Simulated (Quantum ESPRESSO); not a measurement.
# Bands of ZnSe along high-symmetry lines

Stilleite (ZnSe) in the cubic space group F4̄3m, a = 5.668 Å. The bands below were computed with PBE in Quantum ESPRESSO (a plane-wave cutoff of 1415 eV). Dots are the computed points. Zero is the top of the valence band.

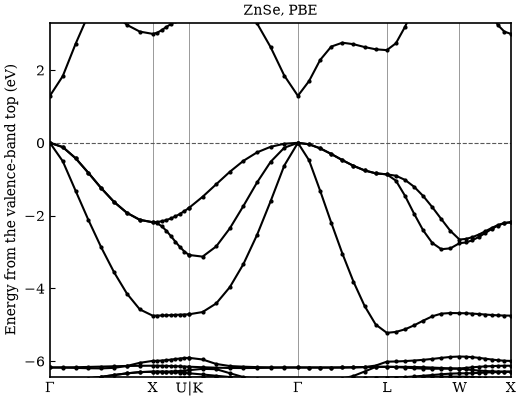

**Where on the path is the highest filled state?** At Γ.

**Where does the lowest empty state lie?** At Γ.

**Is the gap on this path direct, and how large is it?** Direct, 1.29 eV.

PBE as a rule gives too small a gap, so the measured one is probably larger. Spin–orbit coupling isn't included.

Measured cost of this study's runs, whether or not they are used above (Quantum ESPRESSO's pw.x, PBE, ZnSe, 2 atoms, cutoff 104 Ry), all on 8 MPI ranks of Arm Neoverse V2, shared host:

| run | k-mesh | wall time |
| --- | --- | --- |
| SCF | 6×6×6 | 8.1 s |
| bands at fixed density | – | 5.5 s |

Each time is that of one step. Some steps read the files of earlier runs, which need not all be listed here.

[This study's Quantum ESPRESSO runs used version 7.5.]
